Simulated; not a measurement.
# Ni on the Si site in SiO₂: how the atoms around it move

Ni on the Si site in SiO₂, a crystal with space group P3₁21: charge state +1, in a supercell of 72 atoms whose total spin moment was set to 5 μB. The atoms were relaxed with r²SCAN.

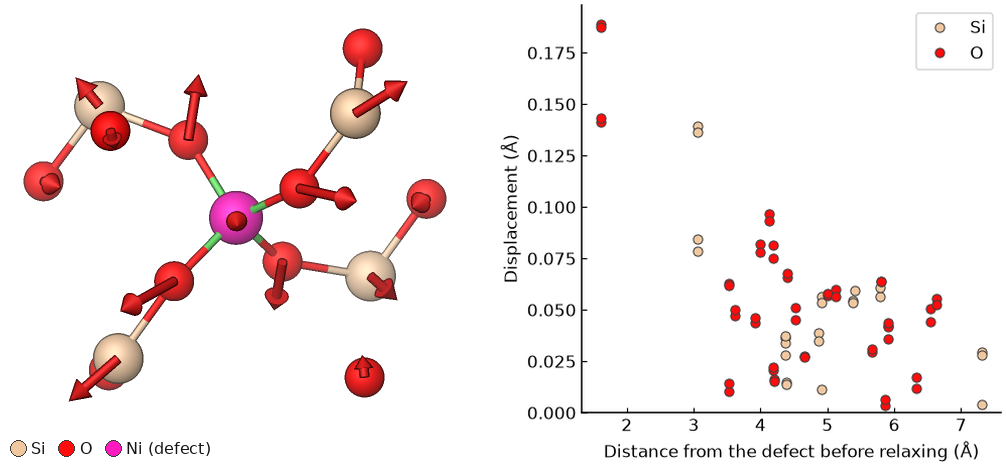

Left: the surroundings of the defect before relaxing, with arrows 8 times as long as the displacements. Right: how far each other atom moves.

The nearest neighbours of the Ni atom are four O. Their distance from it grows from 1.61 to 1.76 Å on average. The largest displacement of another atom is 0.19 Å; beyond 4.9 Å, half the shortest distance between a defect and its periodic image, no atom moves by more than 0.07 Å.

Run time: 6 min on 4 threads of Arm Neoverse V1, shared host (relaxation of atoms, r2SCAN, spin-polarised, Si23NiO48, 72 atoms, charge +1, k-mesh 1×1×1, cutoff 500 eV).
